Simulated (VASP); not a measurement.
# Band structures of ZrS₂ and HfS₂

ZrS₂ and HfS₂ in one structure type (P3̄m1), both from a TB-mBJ calculation with spin–orbit coupling by VASP. They differ in one element alone, Zr and Hf, which stand in one column of the periodic table. Each panel has its zero at its own valence-band top.

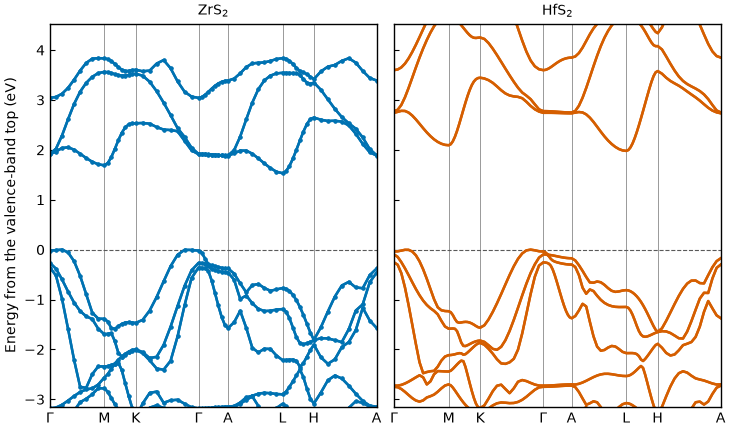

| compound | a (Å) | gap on the path (eV) | kind | valence top | conduction bottom |
| --- | --- | --- | --- | --- | --- |
| ZrS₂ | 3.66 | 1.53 | indirect | between Γ and M (about 22 % of the way from Γ) | L |
| HfS₂ | 3.64 | 1.98 | indirect | between Γ and K (about 20 % of the way from Γ) | L |

From ZrS₂ to HfS₂ the gap rises, from 1.53 to 1.98 eV. Both gaps are indirect on this path. Spin–orbit coupling is included.

What the underlying runs cost (VASP, SCF and bands, TB-mBJ, spin-orbit, 3 atoms), on shared hosts:

| formula | k-mesh | cutoff | hardware | wall time |
| --- | --- | --- | --- | --- |
| ZrS2 | 6×6×4 | 350 eV | 4 MPI ranks of Intel Xeon 6975P-C (Granite Rapids) | 56 s |
| HfS2 | 7×7×4 | 400 eV | 4 MPI ranks of AMD EPYC 7R43 (Zen 3) | 5.2 min |
